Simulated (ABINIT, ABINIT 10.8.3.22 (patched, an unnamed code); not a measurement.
# LiHF2 (R-3m): changed settings of a GW run in ABINIT

What do changed inputs do to GW on LiHF2 (R-3m)?

Method: LDA and many-body steps on it, plane waves, in ABINIT 10.8.3.22 (patched build).

## 1. The starting structure

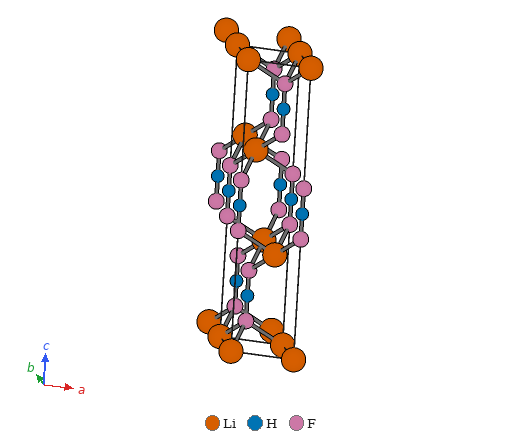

The cell as given, slightly off an axis (lithium orange, hydrogen blue, fluorine pink). 1×2×1 cells are drawn. This picture shows the conventional cell, with its axes. Bonds to atoms that aren't drawn are left out. Some periodic images of atoms are drawn too.

The cell and positions are those that the Materials Project relaxed with its own functionals (PBE, PBE+U or r2SCAN), kept fixed.

## 2. Screening, 4×4×4 mesh, 30 bands, screening to 114.3 eV

This step: ABINIT 10.8.3.22 (patched build); RPA screening on LDA, plane waves, norm-conserving pseudopotentials.

The RPA dielectric matrix is built and inverted for each q.

Input file run.abi:

```
acell 3*1.0 Angstrom
rprim 
  1.466983587415 0.846963369091 4.366688724100
  -1.466983587415 0.846963369091 4.366688724100
  0.000000000000 -1.693926738182 4.366688724100
ntypat 3
znucl 3 1 9
natom 4
typat 1 2 3 3
xred 
  0.000000000000 0.000000000000 0.000000000000
  0.500000000000 0.500000000000 0.500000000000
  0.413301880000 0.413301880000 0.413301880000
  0.586698120000 0.586698120000 0.586698120000
pp_dirpath "pseudos"
pseudos "Li.upf, H.upf, F.upf"
ecut 36
ngkpt 4 4 4
nshiftk 1
shiftk 0 0 0
kptopt 1
chksymbreak 0
istwfk *1
occopt 1
irdwfk 1
optdriver 3
nband 30
ecuteps 4.2
inclvkb 2
awtr 1
symchi 1
indata_prefix "in"
outdata_prefix "out"
tmpdata_prefix "tmp"
```

The run is started by

```bash
$ abinit run.abi > log
```

Log:

```text
.Version 10.8.3.22 of ABINIT. v10.8.2 released Aug 2026.

 Symmetries : space group R-3 m (#166); Bravais hR (rhombohedral)
[... echo of the input left out ...]
== DATASET  1 ==================================================================
-   mpi_nproc: 1, omp_nthreads: -1 (-1 if OMP is not activated)

--- !DatasetInfo
iteration_state: {dtset: 1, }
dimensions: {natom: 4, nkpt: 13, mband: 30, nsppol: 1, nspinor: 1, nspden: 1, mpw: 2290, }
cutoff_energies: {ecut:  36.0, pawecutdg:  -1.0, }
electrons: {nelect:   1.80000000E+01, charge:   0.00000000E+00, occopt:   1.00000000E+00, tsmear:   1.00000000E-02, }

 SCREENING: Calculation of the susceptibility and dielectric matrices

 Based on a program developped by R.W. Godby, V. Olevano, G. Onida, and L. Reining.
 Incorporated in ABINIT by V. Olevano, G.-M. Rignanese, and M. Torrent.
.Using double precision arithmetic ; gwpc =  8

[... cell and pseudopotentials left out ...]
--------------------------------------------------------------------------------

 ==== K-mesh for the wavefunctions ====
 Number of points in the irreducible wedge :    13
[... list of points left out ...]
 Together with 12 symmetry operations and time-reversal symmetry
 yields    64 points in the full Brillouin Zone.

 ==== Q-mesh for the screening function ====
 Number of points in the irreducible wedge :    13
[... list of points left out ...]
 Together with 12 symmetry operations and time-reversal symmetry
 yields    64 points in the full Brillouin Zone.

 setmesh: FFT mesh size selected  =    32x   32x   32
          total number of points  =        32768

 vcoul_init : cutoff-mode = AUXILIARY_FUNCTION
 q-points for optical limit:   1
     1)      0.000010    0.000020    0.000030

- screening: taking advantage of time-reversal symmetry
- Maximum band index for partially occupied states nbvw = 9
- Remaining bands to be divided among processors   nbcw = 21
- Number of bands treated by each node ~21

 Number of electrons calculated from density =   18.0000; Expected =   18.0000
 average of density, n =  0.081937
 r_s =    1.4283
 omega_plasma =   27.6119 [eV]

 calculating chi0 at frequencies [eV] :
  1    0.000000E+00    0.000000E+00
  2    0.000000E+00    2.761194E+01

--------------------------------------------------------------------------------
  q-point number  1        q = ( 0.000000, 0.000000, 0.000000) [r.l.u.]
--------------------------------------------------------------------------------
[... chi0 elements left out ...]
 For q-point:  0.000010 0.000020 0.000030
  dielectric constant =   1.8940
  dielectric constant without local fields =   1.9718

  Average fulfillment of the sum rule on Im[epsilon] for q-point    1 :     30.91  [%]
[... wings left out ...]
  q-point number  2        q = ( 0.250000, 0.000000, 0.000000) [r.l.u.]
--------------------------------------------------------------------------------
[... chi0 elements left out ...]
  Average fulfillment of the sum rule on Im[epsilon] for q-point    2 :     43.19  [%]

 [... 11 further q-points ...]
```

It took 42 s on 1 MPI rank of Arm Neoverse V1, shared host; peak memory 0.28 GiB.

This step gave:

```
ε∞ with local fields, on this mesh, along the program's q direction : 1.894
the same without local fields                                       : 1.972
plasma frequency                                                    : 27.61 eV
plane waves in the screening matrix                                 : 97
```

Local fields lower ε∞ by 4 %.

## 3. Base

The self-energy is evaluated for the states that the input lists, and the levels follow from it, in one-shot runs by the linearised quasiparticle equation.

This step: G0W0 on LDA, plane waves, norm-conserving pseudopotentials.

Edit run.abi of step 2 so:

```diff
@@ -25,8 +25,17 @@
 irdwfk 1
-optdriver 3
+optdriver 4
 nband 30
+gwcalctyp 0
+ecutsigx 36
+symsigma 1
+nkptgw 2
+kptgw 
+  0.5000000000 0.5000000000 0.5000000000
+  0.0000000000 0.0000000000 0.0000000000
+bdgw 
+  8 11
+  8 11
 ecuteps 4.2
-inclvkb 2
-awtr 1
-symchi 1
+irdscr 1
+ppmodel 1
 indata_prefix "in"
```

The run is started by

```bash
$ abinit run.abi > log
```

Log:

```text
.Version 10.8.3.22 of ABINIT. v10.8.2 released Aug 2026.

 Symmetries : space group R-3 m (#166); Bravais hR (rhombohedral)
[... echo of the input left out ...]
== DATASET  1 ==================================================================
-   mpi_nproc: 1, omp_nthreads: -1 (-1 if OMP is not activated)

--- !DatasetInfo
iteration_state: {dtset: 1, }
dimensions: {natom: 4, nkpt: 13, mband: 30, nsppol: 1, nspinor: 1, nspden: 1, mpw: 2290, }
cutoff_energies: {ecut:  36.0, pawecutdg:  -1.0, }
electrons: {nelect:   1.80000000E+01, charge:   0.00000000E+00, occopt:   1.00000000E+00, tsmear:   1.00000000E-02, }

 SIGMA: Calculation of the GW corrections

 Based on a program developped by R.W. Godby, V. Olevano, G. Onida, and L. Reining.
 Incorporated in ABINIT by V. Olevano, G.-M. Rignanese, and M. Torrent.
.Using double precision arithmetic ; gwpc =  8

[... cell and pseudopotentials left out ...]
--------------------------------------------------------------------------------

 ==== K-mesh for the wavefunctions ====
 Number of points in the irreducible wedge :    13
[... list of points left out ...]
 Together with 12 symmetry operations and time-reversal symmetry
 yields    64 points in the full Brillouin Zone.

 ==== Q-mesh for screening function ====
 Number of points in the irreducible wedge :    13
[... list of points left out ...]
 Together with 12 symmetry operations and time-reversal symmetry
 yields    64 points in the full Brillouin Zone.

 vcoul_init : cutoff-mode = AUXILIARY_FUNCTION
 q-points for optical limit:   1
     1)      0.000010    0.000020    0.000030
 setmesh: FFT mesh size selected  =    48x   48x   48
          total number of points  =       110592

 Number of electrons calculated from density =   18.0000; Expected =   18.0000
 average of density, n =  0.081937
 r_s =    1.4283
 omega_plasma =   27.6119 [eV]

 === KS Band Gaps ===
  >>>> For spin  1
   Minimum direct gap =   8.3056 [eV], located at k-point      :   0.0000  0.0000  0.0000
   Fundamental gap    =   8.1022 [eV], Top of valence bands at :   0.5000  0.5000  0.5000
                                       Bottom of conduction at :   0.0000  0.0000  0.0000
 SIGMA fundamental parameters:
 PLASMON POLE MODEL  1
 number of plane-waves for SigmaX                 2267
 number of plane-waves for SigmaC and W             97
 number of plane-waves for wavefunctions          2267
 number of bands                                    30
 number of independent spin polarizations            1
 number of spinorial components                      1
 number of k-points in IBZ                          13
 number of q-points in IBZ                          13
 number of symmetry operations                      12
 number of k-points in BZ                           64
 number of q-points in BZ                           64
 number of frequencies for dSigma/dE                 9
 frequency step for dSigma/dE [eV]                0.25
 number of omega for Sigma on real axis              0
 max omega for Sigma on real axis  [eV]           0.00
 zcut for avoiding poles [eV]                     0.10

 EPSILON^-1 parameters (SCR file):
 dimension of the eps^-1 matrix on file             97
 dimension of the eps^-1 matrix used                97
 number of plane-waves for wavefunctions          2267
 number of bands                                    30
 number of q-points in IBZ                          13
 number of frequencies                               2
 number of real frequencies                          1
 number of imag frequencies                          1

 matrix elements of self-energy operator (all in [eV])

 Perturbative Calculation

--- !SelfEnergy_ee
iteration_state: {dtset: 1, }
kpoint     : [   0.500,    0.500,    0.500, ]
spin       : 1
KS_gap     :    8.980
QP_gap     :   13.986
Delta_QP_KS:    5.006
data: !SigmaeeData |
     Band     E0 <VxcDFT>   SigX SigC(E0)      Z dSigC/dE  Sig(E)    E-E0       E
        8  -2.764 -22.870 -31.005   5.028   0.831  -0.203 -25.452  -2.582  -5.346
        9  -2.764 -22.870 -31.005   5.028   0.831  -0.203 -25.452  -2.582  -5.346
       10   6.216 -10.500  -5.353  -2.452   0.899  -0.112  -8.076   2.424   8.640
       11   9.482 -12.487  -6.738  -2.661   0.890  -0.123  -9.737   2.750  12.232

--- !SelfEnergy_ee
iteration_state: {dtset: 1, }
kpoint     : [   0.000,    0.000,    0.000, ]
spin       : 1
KS_gap     :    8.306
QP_gap     :   13.232
Delta_QP_KS:    4.926
data: !SigmaeeData |
     Band     E0 <VxcDFT>   SigX SigC(E0)      Z dSigC/dE  Sig(E)    E-E0       E
        8  -2.967 -22.668 -30.855   5.027   0.831  -0.204 -25.293  -2.625  -5.593
        9  -2.967 -22.668 -30.855   5.027   0.831  -0.204 -25.293  -2.625  -5.593
       10   5.338 -11.080  -6.071  -2.452   0.900  -0.112  -8.780   2.301   7.639
       11  10.038  -9.600  -3.792  -2.762   0.902  -0.109  -6.853   2.747  12.785

== END DATASET(S) ==============================================================
================================================================================

 -outvars: echo values of variables after computation  --------
           etotal      0.0000000000E+00
            nband          30
             nkpt          13
          spgroup         166
 [... the other variables as echoed above ...]

 Calculation completed.
```

The job ended after 6 s (1 MPI rank; peak memory 0.32 GiB).

This step gave:

| Item | Value |
| --- | --- |
| G0W0 gap on the points computed | 12.98 eV |
| starting gap on the mesh | 8.102 eV |
| k of the valence top | 0.5, 0.5, 0.5 |
| k of the conduction bottom | 0, 0, 0 |
| Z at the valence top | 0.831 |
| Z at the conduction bottom | 0.9 |
| least direct G0W0 gap on the computed points | 13.23 eV |

The gap on the mesh goes from 8.10 eV to 12.98 eV, a correction of +4.88 eV.

## 4. Fewer bands in the self-energy

Edit run.abi of step 3 so:

```diff
@@ -26,3 +26,3 @@
 optdriver 4
-nband 30
+nband 15
 gwcalctyp 0
```

The run is started by

```bash
$ abinit run.abi > log
```

Log:

```text
.Version 10.8.3.22 of ABINIT. v10.8.2 released Aug 2026.

 Symmetries : space group R-3 m (#166); Bravais hR (rhombohedral)
[... echo of the input left out ...]
== DATASET  1 ==================================================================
-   mpi_nproc: 1, omp_nthreads: -1 (-1 if OMP is not activated)

--- !DatasetInfo
iteration_state: {dtset: 1, }
dimensions: {natom: 4, nkpt: 13, mband: 15, nsppol: 1, nspinor: 1, nspden: 1, mpw: 2290, }
cutoff_energies: {ecut:  36.0, pawecutdg:  -1.0, }
electrons: {nelect:   1.80000000E+01, charge:   0.00000000E+00, occopt:   1.00000000E+00, tsmear:   1.00000000E-02, }

 SIGMA: Calculation of the GW corrections

 Based on a program developped by R.W. Godby, V. Olevano, G. Onida, and L. Reining.
 Incorporated in ABINIT by V. Olevano, G.-M. Rignanese, and M. Torrent.
.Using double precision arithmetic ; gwpc =  8

[... cell and pseudopotentials left out ...]
--------------------------------------------------------------------------------

 ==== K-mesh for the wavefunctions ====
 Number of points in the irreducible wedge :    13
[... list of points left out ...]
 Together with 12 symmetry operations and time-reversal symmetry
 yields    64 points in the full Brillouin Zone.

 ==== Q-mesh for screening function ====
 Number of points in the irreducible wedge :    13
[... list of points left out ...]
 Together with 12 symmetry operations and time-reversal symmetry
 yields    64 points in the full Brillouin Zone.

 vcoul_init : cutoff-mode = AUXILIARY_FUNCTION
 q-points for optical limit:   1
     1)      0.000010    0.000020    0.000030
 setmesh: FFT mesh size selected  =    48x   48x   48
          total number of points  =       110592

 Number of electrons calculated from density =   18.0000; Expected =   18.0000
[...]
number of omega for Sigma on real axis              0
 max omega for Sigma on real axis  [eV]           0.00
 zcut for avoiding poles [eV]                     0.10

 EPSILON^-1 parameters (SCR file):
 dimension of the eps^-1 matrix on file             97
 dimension of the eps^-1 matrix used                97
 number of plane-waves for wavefunctions          2267
 number of bands                                    30
 number of q-points in IBZ                          13
 number of frequencies                               2
 number of real frequencies                          1
 number of imag frequencies                          1

 matrix elements of self-energy operator (all in [eV])

 Perturbative Calculation

--- !SelfEnergy_ee
iteration_state: {dtset: 1, }
kpoint     : [   0.500,    0.500,    0.500, ]
spin       : 1
KS_gap     :    8.980
QP_gap     :   14.027
Delta_QP_KS:    5.047
data: !SigmaeeData |
     Band     E0 <VxcDFT>   SigX SigC(E0)      Z dSigC/dE  Sig(E)    E-E0       E
        8  -2.764 -22.870 -31.005   5.367   0.835  -0.198 -25.180  -2.310  -5.074
        9  -2.764 -22.870 -31.005   5.367   0.835  -0.198 -25.180  -2.310  -5.074
       10   6.216 -10.500  -5.353  -2.123   0.905  -0.105  -7.764   2.736   8.953
[...]
--- !SelfEnergy_ee
iteration_state: {dtset: 1, }
kpoint     : [   0.000,    0.000,    0.000, ]
spin       : 1
KS_gap     :    8.306
QP_gap     :   13.241
Delta_QP_KS:    4.935
data: !SigmaeeData |
     Band     E0 <VxcDFT>   SigX SigC(E0)      Z dSigC/dE  Sig(E)    E-E0       E
[...]
10   5.338 -11.080  -6.071  -2.153   0.904  -0.106  -8.497   2.584   7.922
       11  10.038  -9.600  -3.792  -2.203   0.912  -0.097  -6.312   3.287  13.326

== END DATASET(S) ==============================================================
================================================================================

 -outvars: echo values of variables after computation  --------
           etotal      0.0000000000E+00
            nband          15
             nkpt          13
          spgroup         166
 [... the other variables as echoed above ...]

 Calculation completed.
```

Wall time 4.7 s (1 MPI rank); peak memory 0.32 GiB.

Numbers from this step:

```yaml
g0w0_gap_on_the_points_computed: 13.00 eV
starting_gap_on_the_mesh: 8.102 eV
k_of_the_valence_top: 0.5, 0.5, 0.5
k_of_the_conduction_bottom: 0, 0, 0
z_at_the_valence_top: 0.835
z_at_the_conduction_bottom: 0.904
least_direct_g0w0_gap_on_the_computed_points: 13.24 eV
```

## 5. Contour deformation on a plasmon-pole file

Edit run.abi of step 4 so:

```diff
@@ -26,4 +26,4 @@
 optdriver 4
-nband 15
-gwcalctyp 0
+nband 30
+gwcalctyp 2
 ecutsigx 36
@@ -39,3 +39,2 @@
 irdscr 1
-ppmodel 1
 indata_prefix "in"
```

The run is started by

```bash
$ abinit run.abi > log
```

Log:

```text
.Version 10.8.3.22 of ABINIT. v10.8.2 released Aug 2026.

 Symmetries : space group R-3 m (#166); Bravais hR (rhombohedral)
================================================================================
 Values of the parameters that define the memory need of the present run
     intxc =       0    ionmov =       0      iscf =       7    lmnmax =       5
     lnmax =       5     mgfft =      48  mpssoang =       3    mqgrid =    3001
     natom =       4  nloc_mem =       1    nspden =       1   nspinor =       1
    nsppol =       1      nsym =      12    n1xccc =    2501    ntypat =       3
    occopt =       1   xclevel =       1
-    mband =          30        mffmem =           1         mkmem =          13
       mpw =        2290          nfft =      110592          nkpt =          13
================================================================================
  Rough estimation (10% accuracy) of disk space for files :
================================================================================

--------------------------------------------------------------------------------
------------- Echo of variables that govern the present computation ------------
--------------------------------------------------------------------------------
 -outvars: echo values of preprocessed input variables --------
            acell      1.8897261259E+00  1.8897261259E+00  1.8897261259E+00 Bohr

             bdgw           8      11       8      11
      chksymbreak           0
             ecut      3.60000000E+01 Hartree
          ecuteps      4.20000000E+00 Hartree
         ecutsigx      3.60000000E+01 Hartree
          ecutwfn      3.60000000E+01 Hartree
-          fftalg         112
        gwcalctyp           2
           irdscr           1
[...]
1)      0.000010    0.000020    0.000030
 setmesh: FFT mesh size selected  =    48x   48x   48
          total number of points  =       110592

 Number of electrons calculated from density =   18.0000; Expected =   18.0000
 average of density, n =  0.081937
 r_s =    1.4283
 omega_plasma =   27.6119 [eV]

 === KS Band Gaps ===
  >>>> For spin  1
   Minimum direct gap =   8.3056 [eV], located at k-point      :   0.0000  0.0000  0.0000
   Fundamental gap    =   8.1022 [eV], Top of valence bands at :   0.5000  0.5000  0.5000
                                       Bottom of conduction at :   0.0000  0.0000  0.0000
 SIGMA fundamental parameters:
 CONTOUR DEFORMATION
 number of plane-waves for SigmaX                 2267
 number of plane-waves for SigmaC and W             97
 number of plane-waves for wavefunctions          2267
 number of bands                                    30
 number of independent spin polarizations            1
 number of spinorial components                      1
 number of k-points in IBZ                          13
 number of q-points in IBZ                          13
 number of symmetry operations                      12
 number of k-points in BZ                           64
 number of q-points in BZ                           64
 number of frequencies for dSigma/dE                 9
 frequency step for dSigma/dE [eV]                0.25
 number of omega for Sigma on real axis              0
 max omega for Sigma on real axis  [eV]           0.00
 zcut for avoiding poles [eV]                     0.10

 EPSILON^-1 parameters (SCR file):
 dimension of the eps^-1 matrix on file             97
 dimension of the eps^-1 matrix used                97
 number of plane-waves for wavefunctions          2267
 number of bands                                    30
 number of q-points in IBZ                          13
 number of frequencies                               2
 number of real frequencies                          1
 number of imag frequencies                          1

 matrix elements of self-energy operator (all in [eV])

 Perturbative Calculation

--- !ERROR
message: |
    Fatal error

--- from the log ---
Fatal error
```

Run time: 3.4 s. Hardware: 1 MPI rank; peak memory 0.32 GiB.

The run stopped with an error after 3.4 s.

The fault put into this input: contour deformation on a plasmon-pole file.

## 6. The runs together

Times are wall times on 1 MPI rank of Arm Neoverse V1, shared host, good to a factor of about two. A run's time includes the screening step that it read.

```csv
run,mesh,bands,screening cutoff (eV),DFT gap (eV),gap on the mesh (eV),direct (eV),ε∞ used,time
base,4×4×4,30,114.3,8.102,12.985,13.232,1.89,48 s
fewer bands in the self-energy,4×4×4,15,114.3,8.102,12.996,13.241,1.89,47 s
```

## 7. Summary of results

| Property | Result |
| --- | --- |
| base | 12.985 eV |
| fewer bands in the self-energy | 12.996 eV |
| known limits | not at the basis limit |

Fewer bands in the self-energy: +0.011 eV against base (keys changed: nband). Bands and cutoff are finite, so the gap is not at the basis limit. The miss can reach some tenths of an eV and take either sign; the mesh is an error of its own. In the G0W0 runs levels were corrected at 2 k points alone, so a gap called «on the mesh» is the least over those, and an edge elsewhere would be missed.

[Paths, hosts, dates, memory and timing lines, banners, echoed tables and standing remarks are left out of the program output.]

[Logs are printed without paths, hosts, clocks, repeated set-up lines and the standing remarks that a program may print on its own settings, such as how far it seeks lower states.]

[Runs of the session that timed out or met a known fault of the program may be left out.]

[Hosts, paths, dates, database ids (printed as entryN), source tags and the programs' standing remarks are cut or masked in the printed files.]

[G0W0 gaps are taken among the corrected bands and points alone; a level outside them can change the order at an edge.]

[Where the unnamed code stands beside ABINIT at settings called matched, ABINIT's density can come from a denser mesh and the files from another edition; pairs whose starting gaps differed by over 0.03 eV were left out, so agreement reads better than it is.]
